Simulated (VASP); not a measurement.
# Run report: In$_{2}$Si$_{2}$O$_{7}$, dielectric calculation (part 1 of 2)

In$_{2}$Si$_{2}$O$_{7}$ (C2/m, 11 atoms in the cell), computed with Kohn-Sham DFT of a periodic cell, PBEsol, VASP PAW PBE potentials, recommended, no spin polarisation (VASP 6.6.1).

The structure derives from an entry of the Crystallography Open Database. It belongs to a series of runs on one base structure; here: grid = ENCUT=400 k=3x3x3 EDIFF=1e-08 PREC=Accurate LREAL=False SIGMA=0.01.

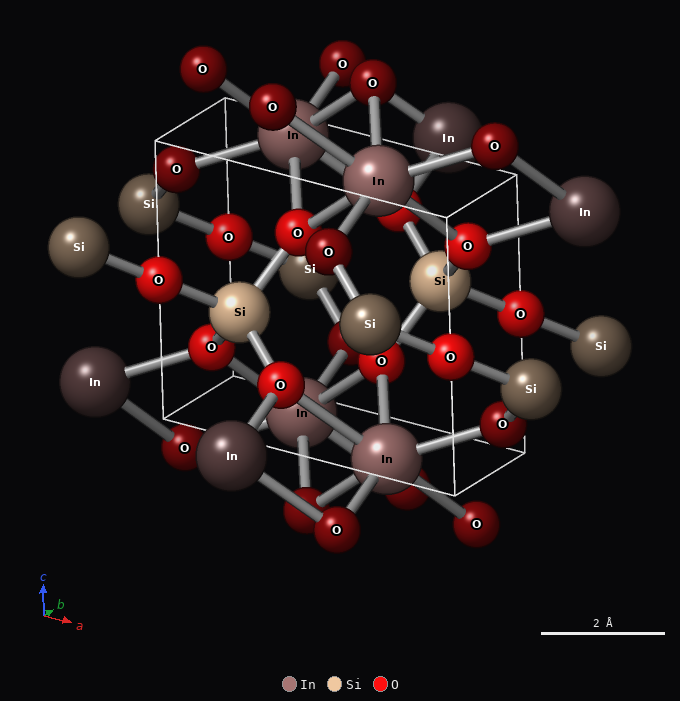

*The input geometry (ball-and-stick view of the cell of the calculation, seen slightly off an axis; neighbours outside the cell are drawn fainter). An atom can appear more than once, as a periodic image.*

Near neighbours in the periodic cell (some may lie outside the picture): In has 6 O at 2.11 to 2.25 Å; Si has 4 O at 1.61 to 1.64 Å; O has 2 In at 2.11 to 2.25 Å and 1 Si at 1.62 to 1.64 Å; O has 2 Si at 1.61 Å.

## INCAR
```
SYSTEM = In2Si2O7
PREC = Accurate
ENCUT = 400
EDIFF = 1E-8
ISMEAR = 0
SIGMA = 0.01
LREAL = .FALSE.
LASPH = .TRUE.
NELM = 100
ALGO = Normal
ISIF = 2
LWAVE = .FALSE.
LCHARG = .FALSE.
GGA = PS
LEPSILON = .TRUE.
```

## KPOINTS
```
regular mesh
0
G
  3 3 3
  0 0 0
```

## POSCAR
```
In2Si2O7
1.0
    3.3130000000     -4.3020000000      0.0000000000
    3.3130000000      4.3020000000      0.0000000000
   -1.0540412082      0.0000000000      4.5874661995
In Si O
2 2 7
Direct
    0.3077100000      0.6922900000      0.0000000000
    0.6922900000      0.3077100000      0.0000000000
    0.7797000000      0.7797000000      0.5899000000
    0.2203000000      0.2203000000      0.4101000000
    0.3912000000      0.0784000000      0.2183000000
    0.9216000000      0.6088000000      0.7817000000
    0.6088000000      0.9216000000      0.7817000000
    0.0784000000      0.3912000000      0.2183000000
    0.6098000000      0.6098000000      0.2823000000
    0.3902000000      0.3902000000      0.7177000000
    0.0000000000      0.0000000000      0.5000000000
```

Launch command:
```bash
cat potpaw_PBE.64/In_d/POTCAR potpaw_PBE.64/Si/POTCAR potpaw_PBE.64/O/POTCAR > POTCAR
mpirun -np 1 vasp_std > vasp.out
```

## OSZICAR
```
N       E                     dE             d eps       ncg     rms          rms(c)
DAV:   1     0.904986755120E+03    0.90499E+03   -0.31976E+04   900   0.172E+03
DAV:   2     0.527948673519E+02   -0.85219E+03   -0.82176E+03  1032   0.498E+02
DAV:   3    -0.812543407203E+02   -0.13405E+03   -0.13201E+03  1005   0.212E+02
DAV:   4    -0.896349207007E+02   -0.83806E+01   -0.83367E+01  1200   0.562E+01
DAV:   5    -0.898871157846E+02   -0.25220E+00   -0.25194E+00  1152   0.940E+00    0.250E+01
DAV:   6    -0.793459878433E+02    0.10541E+02   -0.41234E+01  1480   0.703E+01    0.158E+01
DAV:   7    -0.794569937843E+02   -0.11101E+00   -0.38284E+00  1104   0.102E+01    0.542E+00
DAV:   8    -0.793855224715E+02    0.71471E-01   -0.23257E-01  1216   0.327E+00    0.282E+00
DAV:   9    -0.793685031490E+02    0.17019E-01   -0.55958E-02  1360   0.251E+00    0.413E-01
DAV:  10    -0.793693579570E+02   -0.85481E-03   -0.97760E-03  1232   0.800E-01    0.405E-01
[... 163 further cycles ...]
RMM:  14    -0.892047187087E+00    0.51644E-05    0.28388E-06  1801   0.137E-03    0.918E-03
RMM:  15    -0.892044654305E+00    0.25328E-05    0.35985E-06  1853   0.121E-03    0.602E-03
RMM:  16    -0.892039366536E+00    0.52878E-05    0.28332E-06  1917   0.126E-03    0.195E-03
RMM:  17    -0.892037019928E+00    0.23466E-05    0.34145E-06  1905   0.114E-03    0.873E-04
RMM:  18    -0.892034729380E+00    0.22905E-05    0.26794E-06  1946   0.109E-03    0.826E-04
RMM:  19    -0.892034187393E+00    0.54199E-06    0.31764E-06  1917   0.969E-04    0.629E-04
RMM:  20    -0.892034362226E+00   -0.17483E-06    0.32519E-06  1835   0.928E-04    0.239E-04
RMM:  21    -0.892034378712E+00   -0.16486E-07    0.33200E-06  1810   0.913E-04    0.844E-05
RMM:  22    -0.892034357526E+00    0.21186E-07    0.25121E-06  1755   0.904E-04    0.241E-05
RMM:  23    -0.892034364772E+00   -0.72465E-08    0.16307E-06  1739   0.901E-04    0.558E-06
```

## Parts of OUTCAR
```
SYSTEM = In2Si2O7
   PREC = Accurate
   ENCUT = 400
   EDIFF = 1E-8
   ISMEAR = 0
   LREAL = .FALSE.
   LASPH = .TRUE.
   NELM = 100
   ISIF = 2
   GGA = PS
   LEPSILON = .TRUE.

 Found     10 irreducible k-points:

 Following reciprocal coordinates:
            Coordinates               Weight
  0.000000  0.000000  0.000000      1.000000
  0.333333  0.000000  0.000000      4.000000
  0.333333  0.333333  0.000000      2.000000
 -0.333333  0.333333  0.000000      2.000000
  0.000000  0.000000  0.333333      2.000000
  0.333333  0.000000  0.333333      4.000000
   k-points           NKPTS =     10   k-points in BZ     NKDIM =     10   number of bands    NBANDS=     45
   number of dos      NEDOS =    301   number of ions     NIONS =     11
   total plane-waves  NPLWV =  41472
   dimension x,y,z NGX =    36 NGY =   36 NGZ =   32
   dimension x,y,z NGXF=    72 NGYF=   72 NGZF=   64
   ions per type =               2   2   7
   NGX,Y,Z   is equivalent  to a cutoff of  11.02, 11.02, 11.30 a.u.
   NGXF,Y,Z  is equivalent  to a cutoff of  22.04, 22.04, 22.60 a.u.
 SYSTEM =  In2Si2O7
   PREC   = accura    normal or accurate (medium, high low for compatibility)
   ISTART =      0    job   : 0-new  1-cont  2-samecut
   ICHARG =      2    charge: 1-file 2-atom 10-const
   ISPIN  =      1    spin polarized calculation?
   LNONCOLLINEAR =      F non collinear calculations
   LSORBIT =      F    spin-orbit coupling
   LASPH  =      T    aspherical Exc in radial PAW
   ENCUT  =  400.0 eV  29.40 Ry    5.42 a.u.   8.85  8.85  7.68*2*pi/ulx,y,z
   NELM   =    100;   NELMIN=  2; NELMDL= -5     # of ELM steps
   EDIFF  = 0.1E-07   stopping-criterion for ELM
   LREAL  =      F    real-space projection
   EDIFFG = 0.1E-06   stopping-criterion for IOM
   NSW    =      0    number of steps for IOM
   IBRION =     -1    ionic relax: 0-MD 1-quasi-New 2-CG
   NFREE  =      0    steps in history (QN), initial steepest desc. (CG)
   ISIF   =      2    stress and relaxation
   ISYM   =      2    0-nonsym 1-usesym 2-fastsym
   POTIM  = 0.5000    time-step for ionic-motion
   TEBEG  =    0.0;   TEEND  =   0.0 temperature during run
   PSTRESS=    0.0 pullay stress
   NELECT =      76.0000    total number of electrons
   NUPDOWN=      -1.0000    fix difference up-down
   EMIN   =  10.00;   EMAX   =-10.00  energy-range for DOS
   EFERMI =   0.00;   METHOD = LEGACY
   ISMEAR =     0;   SIGMA  =   0.01  broadening in eV -4-tet -1-fermi 0-gaus
   EFERMI_NEDOS =   21; number of points for ismear=-14 and -15
   IALGO  =     38    algorithm
   IMIX   =      4    mixing-type and parameters
     AMIX     =   0.40;   BMIX     =  1.00
     AMIX_MAG =   1.60;   BMIX_MAG =  1.00
  volume/ion in A,a.u.               =      11.89        80.22
  Fermi-wavevector in a.u.,A,eV,Ry     =   1.366201  2.581745 25.395328  1.866504
  Thomas-Fermi vector in A             =   2.492362
   LORBIT       =      0    0 simple, 1 ext, 2 COOP (PROOUT), +10 PAW based schemes
   GGA     = PS    functional components
   LHFCALC =     F    Hartree Fock is set to
   AEXX    =    0.0000 exact exchange contribution
   IVDW    =     0    specifies the selected vdW correction
   LEPSILON=     T    determine dielectric tensor
   LRPA    =     F    only Hartree local field effects (RPA)
 non-spin polarized calculation
 Gauss-broadening in eV      SIGMA  =   0.01
  energy-cutoff  :      400.00
  volume of cell :      130.77
 maximum number of plane-waves:      2392
   NGX = 17   NGY = 17   NGZ = 15

--------------------------------------- Ionic step        1  -------------------------------------------

 number of electron      76.0000038 magnetization

 E-fermi :   3.9992     XC(G=0): -10.7860     alpha+bet :-12.8465

 val. band max:        3.8920341750   @ k =   0.0000   0.0000   0.0000
 cond. band min:       6.9042038949   @ k =   0.0000   0.0000   0.0000
 fundamental gap:      3.0121697199
 Fermi energy:         3.9992291860

 k-point     1 :       0.0000    0.0000    0.0000
  band No.  band energies     occupation
      1     -15.1250      2.00000
      2     -13.7943      2.00000
      3     -13.5441      2.00000
      4     -13.1817      2.00000
      5     -13.0580      2.00000
      6     -12.9925      2.00000
      7     -12.9475      2.00000
      8      -8.2578      2.00000
      9      -8.1144      2.00000
     10      -8.1097      2.00000
     11      -8.0982      2.00000
     12      -8.0575      2.00000
     13      -8.0468      2.00000
     14      -8.0018      2.00000
     15      -7.9551      2.00000
     16      -7.9377      2.00000
     17      -7.7633      2.00000
     18      -3.4102      2.00000
     19      -3.0389      2.00000
     20      -1.6221      2.00000
     21      -0.6014      2.00000
     22      -0.5546      2.00000
     23      -0.1216      2.00000
     24       0.3801      2.00000
     25       0.3958      2.00000
     26       1.0041      2.00000
     27       1.1520      2.00000
     28       1.2156      2.00000
     29       2.0194      2.00000
     30       2.0236      2.00000
     31       2.3518      2.00000
     32       2.6170      2.00000
     33       2.6776      2.00000
     34       2.9147      2.00000
     35       3.1254      2.00000
     36       3.3935      2.00000
     37       3.5049      2.00000
     38       3.8920      2.00000
     39       6.9042      0.00000
     40      10.3482      0.00000
     41      11.7402      0.00000
     42      12.2948      0.00000
     43      12.4289      0.00000
     44      14.1822      0.00000
     45      14.2404      0.00000

 k-point     2 :       0.3333    0.0000    0.0000
  band No.  band energies     occupation
      1     -14.9060      2.00000
      2     -14.2528      2.00000
      3     -13.3232      2.00000
      4     -13.1730      2.00000
      5     -13.0959      2.00000
      6     -12.9763      2.00000
      7     -12.9613      2.00000
      8      -8.2588      2.00000
      9      -8.2028      2.00000
     10      -8.1528      2.00000
     11      -8.1178      2.00000
     12      -8.1056      2.00000
     13      -7.9920      2.00000
     14      -7.9520      2.00000
     15      -7.9277      2.00000
     16      -7.8109      2.00000
     17      -7.7226      2.00000
     18      -3.8945      2.00000
     19      -2.3871      2.00000
     20      -1.4922      2.00000
     21      -0.6690      2.00000
     22      -0.5605      2.00000
     23      -0.2785      2.00000
     24       0.3092      2.00000
     25       0.3753      2.00000
     26       0.9206      2.00000
     27       1.1722      2.00000
     28       1.4395      2.00000
     29       1.7473      2.00000
     30       1.9209      2.00000
     31       2.1572      2.00000
     32       2.5971      2.00000
     33       2.6187      2.00000
     34       3.0710      2.00000
     35       3.2539      2.00000
     36       3.3398      2.00000
     37       3.4922      2.00000
     38       3.7825      2.00000
     39       8.2010      0.00000
     40       9.8931      0.00000
     41      11.6741      0.00000
     42      12.3052      0.00000
     43      12.8202      0.00000
     44      13.1114      0.00000
     45      13.9322      0.00000

 k-point     3 :       0.3333    0.3333    0.0000
  band No.  band energies     occupation
      1     -14.7543      2.00000
      2     -14.3359      2.00000
      3     -13.3482      2.00000
      4     -13.2502      2.00000
      5     -13.1132      2.00000
      6     -13.0796      2.00000
      7     -12.8680      2.00000
      8      -8.2646      2.00000
      9      -8.2145      2.00000
     10      -8.1781      2.00000
     11      -8.1272      2.00000
     12      -8.1017      2.00000
     13      -7.9753      2.00000
     14      -7.9405      2.00000
     15      -7.8993      2.00000
     16      -7.7988      2.00000
     17      -7.6439      2.00000
     18      -4.0046      2.00000
     19      -1.6395      2.00000
     20      -1.4203      2.00000
     21      -1.2958      2.00000
     22      -0.6670      2.00000
     23       0.0660      2.00000
     24       0.0772      2.00000
     25       0.1742      2.00000
     26       0.4987      2.00000
     27       1.2263      2.00000
     28       1.3987      2.00000
     29       1.4900      2.00000
     30       2.0233      2.00000
     31       2.4560      2.00000
     32       2.7050      2.00000
     33       2.8249      2.00000
     34       3.1955      2.00000
     35       3.2293      2.00000
     36       3.3267      2.00000
     37       3.5247      2.00000
     38       3.6771      2.00000
     39       9.2267      0.00000
     40       9.6350      0.00000
     41      11.4253      0.00000
     42      12.2059      0.00000
     43      12.5427      0.00000
     44      12.9631      0.00000
     45      14.0718      0.00000

 k-point     4 :      -0.3333    0.3333    0.0000
  band No.  band energies     occupation
      1     -14.9351      2.00000
      2     -13.8965      2.00000
      3     -13.5304      2.00000
      4     -13.2563      2.00000
      5     -13.2053      2.00000
      6     -13.0772      2.00000
      7     -12.8686      2.00000
      8      -8.2438      2.00000
      9      -8.2377      2.00000
     10      -8.1792      2.00000
     11      -8.1232      2.00000
     12      -8.1129      2.00000
     13      -7.9891      2.00000
     14      -7.9577      2.00000
     15      -7.8888      2.00000
     16      -7.7143      2.00000
     17      -7.7007      2.00000
     18      -3.6783      2.00000
     19      -2.3524      2.00000
     20      -1.6236      2.00000
     21      -0.9371      2.00000
     22      -0.4281      2.00000
     23      -0.3830      2.00000
     24       0.2584      2.00000
     25       0.3403      2.00000
     26       0.4828      2.00000
     27       1.3416      2.00000
     28       1.5487      2.00000
     29       1.8908      2.00000
     30       2.1620      2.00000
     31       2.2791      2.00000
     32       2.5382      2.00000
     33       2.5982      2.00000
     34       3.0083      2.00000
     35       3.1108      2.00000
     36       3.3571      2.00000
     37       3.5083      2.00000
     38       3.8578      2.00000
     39       8.6124      0.00000
     40      10.1177      0.00000
     41      11.9392      0.00000
     42      12.2020      0.00000
     43      12.4813      0.00000
     44      12.8493      0.00000
     45      13.7463      0.00000
```

Cost: the VASP run behind this (11 atoms in its input) needed 7.1 min (wall time) on one MPI rank of Intel Xeon Platinum 8488C (Sapphire Rapids). The host was shared with other jobs.
